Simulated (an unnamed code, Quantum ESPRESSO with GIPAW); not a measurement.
# Shieldings and field gradients in Sr2HN

The task is to compute the NMR parameters of Sr2HN site by site.

Method: DFT, PBEsol, plane-wave PAW (pslibrary 1.0.0 recipes), scalar-relativistic, GIPAW; a patched development version of the program, in Quantum ESPRESSO with GIPAW 8.0dev (patched build).

### 1. The starting structure

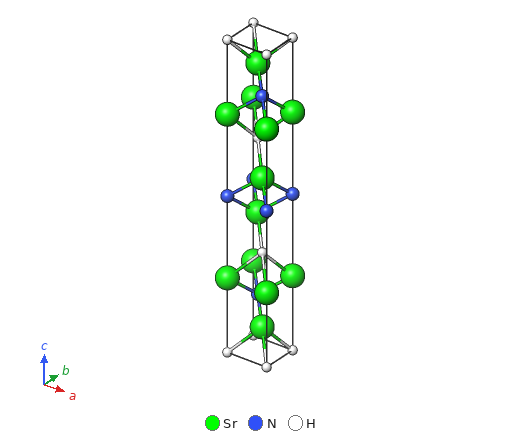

The starting structure, seen from a free direction (strontium green, nitrogen blue, hydrogen white). This picture shows the conventional cell, with its axes. Bonds to atoms that aren't drawn are left out. Some periodic images of atoms are drawn too.

The cell is a computed entry of the Materials Project; it need not be the form that is stable at ambient conditions.

This structure had its atoms relaxed beforehand (DFT, PBEsol, plane-wave PAW (pslibrary 1.0.0 recipes), Quantum ESPRESSO with GIPAW), starting from the database entry, since shieldings follow bond lengths closely.

### 2. Self-consistent run

First the ground state. The response equations take the occupied wavefunctions as exact, so conv_thr is set much tighter than for an energy. No empty states are asked for: the response is solved without them. The mesh has a spacing of 0.22 Å⁻¹ at most. The PAW files were made with ld1.x from the pslibrary 1.0.0 recipes, with GIPAW reconstruction switched on.

Contents of scf.in:

```
&control
  calculation = 'scf'
  prefix = 'x'
  outdir = './tmp/'
  pseudo_dir = './'
/
&system
  ibrav = 0
  nat = 4
  ntyp = 3
  ecutwfc = 55
  ecutrho = 340
  nbnd = 13
/
&electrons
  conv_thr = 1.0d-10
  mixing_beta = 0.7
  electron_maxstep = 100
/
ATOMIC_SPECIES
  Sr 87.620 Sr.pbesol-spn-kjpaw_psl.1.0.0-gipaw.UPF
  N 14.007 N.pbesol-n-kjpaw_psl.1.0.0-gipaw.UPF
  H 1.008 H.pbesol-kjpaw_psl.1.0.0-gipaw.UPF
CELL_PARAMETERS angstrom
  1.90674884 1.10086196 6.30226100
  -1.90674884 1.10086196 6.30226100
  0.00000000 -2.20172392 6.30226100
ATOMIC_POSITIONS crystal
  Sr 0.23823199 0.23823199 0.23823199
  Sr 0.76176801 0.76176801 0.76176801
  N 0.50000000 0.50000000 0.50000000
  H 0.00000000 0.00000000 -0.00000000
K_POINTS automatic
  9 9 9 0 0 0
```

On the command line:

```sh
$ mpirun -np 4 pw.x -nk 4 -in scf.in > scf.out
```

Output:

```text
[...]
as large as its charge; the limit is 4.5
     Functions over the limit replaced by smooth ones with the moment of the charge, as mend_augmentation asks: 2
     This moves results (see INPUT_PW). Waves and levels in the save fit builds from 8.0dev_s219 on
     using ibrav=0 with symmetry is DISCOURAGED, use correct ibrav instead

     bravais-lattice index     =            0
     lattice parameter (alat)  =      12.6154  a.u.
     unit-cell volume          =     535.6370 (a.u.)^3
     number of atoms/cell      =            4
     number of atomic types    =            3
     number of electrons       =        26.00
     number of Kohn-Sham states=           13
     kinetic-energy cutoff     =      55.0000  Ry
     charge density cutoff     =     340.0000  Ry
     scf convergence threshold =      1.0E-10
     mixing beta               =       0.7000
     number of iterations used =            8  plain     mixing
     Exchange-correlation= SLA-PW-PSX-PSC
                           (   1   4  10   8   0   0   0)
[...]
Sr               10.00    87.62000     Sr( 1.00)
     N                 5.00    14.00700     N ( 1.00)
     H                 1.00     1.00800     H ( 1.00)

     12 Sym. Ops., with inversion, found
[...]
number of k points=    85
[...]
Dense  grid:    56649 G-vectors     FFT dimensions: (  75,  75,  75)

     Smooth grid:    29463 G-vectors     FFT dimensions: (  60,  60,  60)

     Check: negative core charge=   -0.000003

     Initial potential from superposition of free atoms

     starting charge      25.9859, renormalised to      26.0000
     Starting wfcs are   21 randomized atomic wfcs

     Self-consistent Calculation

     iteration #  1     ecut=    55.00 Ry     beta= 0.70
     Davidson diagonalization with overlap
     ethr =  1.00E-02,  avg # of iterations =  2.0

     total energy              =    -540.94821078 Ry
     estimated scf accuracy    <       1.59288034 Ry

     iteration #  2     ecut=    55.00 Ry     beta= 0.70
     Davidson diagonalization with overlap
     ethr =  6.13E-03,  avg # of iterations =  7.5

     total energy              =    -540.35596317 Ry
     estimated scf accuracy    <      10.36209808 Ry

     iteration #  3     ecut=    55.00 Ry     beta= 0.70
     Davidson diagonalization with overlap
     ethr =  6.13E-03,  avg # of iterations =  5.7

     total energy              =    -541.84115356 Ry
     estimated scf accuracy    <       0.14256362 Ry

[...]
total energy              =    -541.88246408 Ry
[...]
iteration # 14     ecut=    55.00 Ry     beta= 0.70
     Davidson diagonalization with overlap
     ethr =  1.69E-11,  avg # of iterations =  2.2

     total energy              =    -541.88246408 Ry
     estimated scf accuracy    <          2.2E-09 Ry

     iteration # 15     ecut=    55.00 Ry     beta= 0.70
     Davidson diagonalization with overlap
     ethr =  8.55E-12,  avg # of iterations =  2.5

     End of self-consistent calculation
     [one-electron energies left out]

!    total energy              =    -541.88246408 Ry
     total all-electron energy =    -12821.029496 Ry
     estimated scf accuracy    <          3.7E-11 Ry

     The total energy is the sum of the following terms:
     one-electron contribution =     -40.76445062 Ry
     hartree contribution      =      31.84731388 Ry
     xc contribution           =     -42.90736178 Ry
     ewald contribution        =    -106.62862792 Ry
     one-center paw contrib.   =    -383.42933765 Ry

     convergence has been achieved in  15 iterations
[...]
JOB DONE.
```

It took 73 s on 4 MPI ranks of Arm Neoverse V1, shared host; peak memory 0.71 GiB.

It converged in 15 cycles to an estimated accuracy of 4e-11 Ry, on 85 irreducible k-points.

### 3. Shieldings

A uniform field breaks periodicity, so gipaw.x applies it as a wave of small q and takes the limit. It solves for the first-order states, builds the induced current and gets the field at each nucleus by Biot–Savart; the PAW spheres add what the smooth waves miss near the nuclei. pawproj makes the reconstruction use the PAW data sets' own projectors.

Contents of nmr.in:

```
&inputgipaw
  job = 'nmr'
  prefix = 'x'
  tmp_dir = './tmp/'
  restart_mode = 'from_scratch'
  verbosity = 'low'
  q_gipaw = 0.01
  spline_ps = .true.
  conv_threshold = 1.0d-14
  use_nmr_macroscopic_shape = .false.
  pawproj(1) = .true.
  pawproj(2) = .true.
  pawproj(3) = .true.
/
```

On the command line:

```sh
$ mpirun -np 4 gipaw.x -in nmr.in > nmr.out
```

Output:

```text
[banner, memory and clock lines left out]
[a note of our patched build left out]

     Parallelizing q-star over 1 images

     IMPORTANT: XC functional enforced from input :
     Exchange-correlation= PBESOL
                           (   1   4  10   8   0   0   0)
     Any further DFT definition will be discarded
     Please, verify this is what you really want

     In N.pbesol-n-kjpaw_psl.1.0.0-gipaw.UPF the largest augmentation function (projectors 1 and 4, L = 1) is 9.4 times
     as large as its charge; the limit is 4.5
     Functions over the limit replaced by smooth ones with the moment of the charge, as in the saved run: 2

     Check: negative core charge=   -0.000003
[...]
projs nearly linearly dependent: l=0  n1,n2= 1, 2  s=  0.99265140
[...]
projs nearly linearly dependent: l=0  n1,n2= 1, 2  s=  0.99970544
[...]
WARNING: some symmetry operations do not permute x, y and z, so the susceptibility and the shape term are
     wrong: all shieldings move alike (in wurtzite BN nosym gave 13 and 6 ppm more at 3 and 6 points an axis).
     Run pw.x with nosym, and raise the mesh until the susceptibility stays

     alpha_pv=     67.2432 eV

     spline_ps is .false., expect some extrapolation errors

     q-space interpolation up to    66.00 Rydberg

     GIPAW job: nmr
     NMR macroscopic correction: no
[...]
Computing the magnetic susceptibility     isolve=0    ethr=  0.1000E-13
     Starting from scratch
     k-point #    1 of    85      pool #  1    cpu time:       1.0
[...]
End of magnetic susceptibility calculation

     f-sum rule (1st term):
           -28.9447          0.0000         -0.0000
            -0.0000        -28.9447         -0.0000
            -0.0000         -0.0000        -28.9527

     f-sum rule (2nd term):
            -0.2835         -0.0000         -0.0000
             0.0000         -0.2835         -0.0000
             0.0000         -0.0000         -0.2754

     f-sum rule (should be   -29.2279):
           -29.2282          0.0000         -0.0000
            -0.0000        -29.2282         -0.0000
            -0.0000         -0.0000        -29.2282

[... susceptibilities left out ...]
     Contributions to the NMR chemical shifts: -------------------------------

     Macroscopic shape contribution in ppm:                    0.00
             0.0000          0.0000          0.0000
             0.0000          0.0000          0.0000
             0.0000          0.0000          0.0000

     Core contribution in ppm:

     Atom  1  Sr  pos: ( -0.000000 -0.000000  0.674707)  core sigma:        3439.71
     Atom  2  Sr  pos: ( -0.000000  0.000000  2.157437)  core sigma:        3439.71
     Atom  3  N   pos: (  0.000000  0.000000  1.416072)  core sigma:         235.22
     Atom  4  H   pos: (  0.000000  0.000000  0.000000)  core sigma:           0.00

     Bare contribution in ppm:

     Atom  1  Sr  pos: ( -0.000000 -0.000000  0.674707)  bare sigma:          65.79
[...]
Atom  2  Sr  pos: ( -0.000000  0.000000  2.157437)  bare sigma:          65.79
[...]
Atom  3  N   pos: (  0.000000  0.000000  1.416072)  bare sigma:        -250.98
[...]
Atom  4  H   pos: (  0.000000  0.000000  0.000000)  bare sigma:          23.43
[...]
Diamagnetic contribution in ppm:

     Atom  1  Sr  pos: ( -0.000000 -0.000000  0.674707)  dia sigma:         -26.29
[...]
Atom  2  Sr  pos: ( -0.000000  0.000000  2.157437)  dia sigma:         -26.29
[...]
Atom  3  N   pos: (  0.000000  0.000000  1.416072)  dia sigma:           5.67
[...]
Atom  4  H   pos: (  0.000000  0.000000  0.000000)  dia sigma:           0.86
[...]
Paramagnetic contribution in ppm:

     Atom  1  Sr  pos: ( -0.000000 -0.000000  0.674707)  para sigma:       -1956.12
[...]
Atom  2  Sr  pos: ( -0.000000  0.000000  2.157437)  para sigma:       -1956.12
[...]
Atom  3  N   pos: (  0.000000  0.000000  1.416072)  para sigma:        -430.33
[...]
Atom  4  H   pos: (  0.000000  0.000000  0.000000)  para sigma:           0.00
[...]
Paramagnetic US occ-occ contribution in ppm:

     Atom  1  Sr  pos: ( -0.000000 -0.000000  0.674707)  para_oo sigma:          -3.77
[...]
Atom  2  Sr  pos: ( -0.000000  0.000000  2.157437)  para_oo sigma:          -3.77
[...]
Atom  3  N   pos: (  0.000000  0.000000  1.416072)  para_oo sigma:           0.09
[...]
Atom  4  H   pos: (  0.000000  0.000000  0.000000)  para_oo sigma:           0.00
[...]
Paramagnetic US L_R Q_R contribution in ppm:

     Atom  1  Sr  pos: ( -0.000000 -0.000000  0.674707)  para_lq sigma:         819.86
[...]
Atom  2  Sr  pos: ( -0.000000  0.000000  2.157437)  para_lq sigma:         819.86
[...]
Atom  3  N   pos: (  0.000000  0.000000  1.416072)  para_lq sigma:         -61.06
[...]
Atom  4  H   pos: (  0.000000  0.000000  0.000000)  para_lq sigma:           0.00
[...]
Total NMR chemical shifts in ppm: ---------------------------------------
     (adopting the Simpson convention for anisotropy and asymmetry)-----------

     Atom  1  Sr  pos: ( -0.000000 -0.000000  0.674707)  Total sigma:        2339.18
          2378.3176          0.0000         -0.0000
             0.0000       2378.3176          0.0000
            -0.0000          0.0000       2260.8952

     Sr      1    anisotropy:   -117.42    eta:    0.0000
[...]
Atom  2  Sr  pos: ( -0.000000  0.000000  2.157437)  Total sigma:        2339.18
[... its tensor is left out ...]
     Atom  3  N   pos: (  0.000000  0.000000  1.416072)  Total sigma:        -501.38
          -486.5324          0.0000         -0.0000
             0.0000       -486.5324          0.0000
             0.0000          0.0000       -531.0648

     N       3    anisotropy:    -44.53    eta:    0.0000
[...]
Atom  4  H   pos: (  0.000000  0.000000  0.000000)  Total sigma:          24.29
            24.8534         -0.0000          0.0000
            -0.0000         24.8534          0.0000
             0.0000          0.0000         23.1656

     H       4    anisotropy:     -1.69    eta:    0.0000
[...]
```

Wall time 23 min (4 MPI ranks); peak memory 0.52 GiB; 1.5 h of CPU time.

The f-sum rule is met to 3.0e-4 of 29.2 (0.001 %). Converged shieldings require that this miss be small, but a small miss does not prove them. gipaw.x warns that with these symmetry operations the susceptibility and the shape term are unreliable; the other terms are not touched. This build smooths some augmentation functions of the files as it reads them, which, it says, moves results; by how much was not measured here.

From the symmetric part of each tensor, with principal values σ11 ≤ σ22 ≤ σ33: σ_iso is their mean, the span is σ33 − σ11 and the skew 3(σ_iso − σ22)/span. (gipaw.x prints an anisotropy in another convention.)

```tsv
site	atom no.	atoms in cell	σ_iso (ppm)	span (ppm)	skew
Sr	1	2	2339	117	-1.00
N	3	1	-501.4	44.5	-1.00
H	4	1	24.29	1.69	-1.00
```

The macroscopic shape term is switched off. For a spherical sample the valence susceptibility of this run would add about 1 ppm to every site, a rough estimate, since the susceptibility converges slowly and lacks part of the PAW terms, above all in hexagonal and trigonal cells. Differences within the crystal don't depend on it, but shieldings of different compounds can't be compared to better than a few ppm without it.

An axis of order three or more runs through Sr, N and H, so two principal values coincide and the skew is ±1. In this run the largest span among the lighter atoms is that of N (site symmetry -3m), with principal values -531.1, -486.5 and -486.5 ppm.

How the isotropic values are made up (ppm). The core part is that of the free atom's core; bare is the current of the smooth valence states; the last two are what the PAW spheres add to the diamagnetic and the paramagnetic current:

```tsv
site	core	bare	reconstruction, dia	reconstruction, para
Sr	3439.7	65.8	-26.3	-1140.0
N	235.2	-251.0	5.7	-491.3
H	0.0	23.4	0.9	0.0
```

[end of part 1 of 2]

[Banner, clock, file and message-heading lines were taken out of the pw.x and gipaw.x logs.]

[Logs are printed without paths, hosts, clocks, repeated set-up lines and the standing remarks that a program may print on its own settings, such as how far it seeks lower states.]

[Hosts, paths, dates, database ids (printed as entryN), source tags and the programs' standing remarks are cut or masked in the printed files.]

[Where no reference line passes its bar on scatter, no shift is given, so a measured shift of this compound may stand uncompared.]
